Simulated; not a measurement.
# How the atoms sit in CdPS₃

CdPS₃ in the trigonal space group R3̄, with a = 6.112 Å and c = 18.933 Å. Cell and atoms were relaxed with LDA.

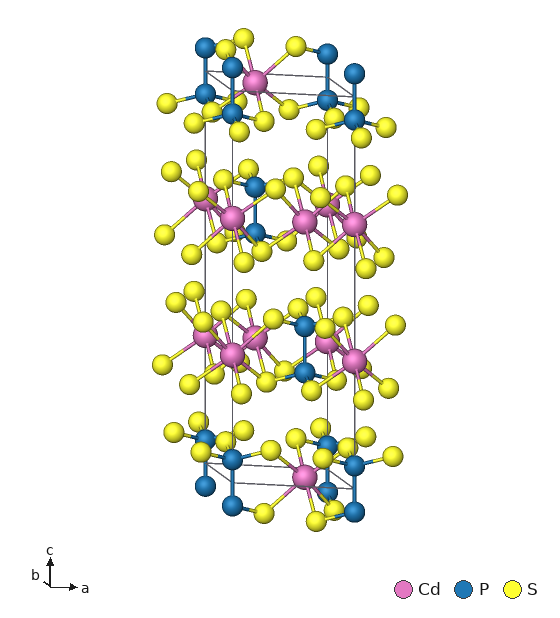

Thin lines mark the conventional cell. Atoms beyond the cell are drawn where they complete the neighbours of those inside.

Each Cd has six S neighbours, 2.65–2.71 Å away, at the corners of a distorted octahedron. Each P has three S and one P neighbours, three at 2.03 Å and one at 2.23 Å, at the corners of a distorted tetrahedron. The CdS₆ octahedra share edges with one another. Each S is bound to two Cd and one P. The bonds drawn link the atoms into layers; none run from one layer to the next.

The conventional cell holds 6 formula units in 612.6 Å³, which makes a density of 3.90 g/cm³.

Run time: 2.2 min on 4 threads of Arm Neoverse V2, shared host (cell relaxation, LDA, CdPS3, 10 atoms, k-mesh 6×6×6, cutoff 420 eV).
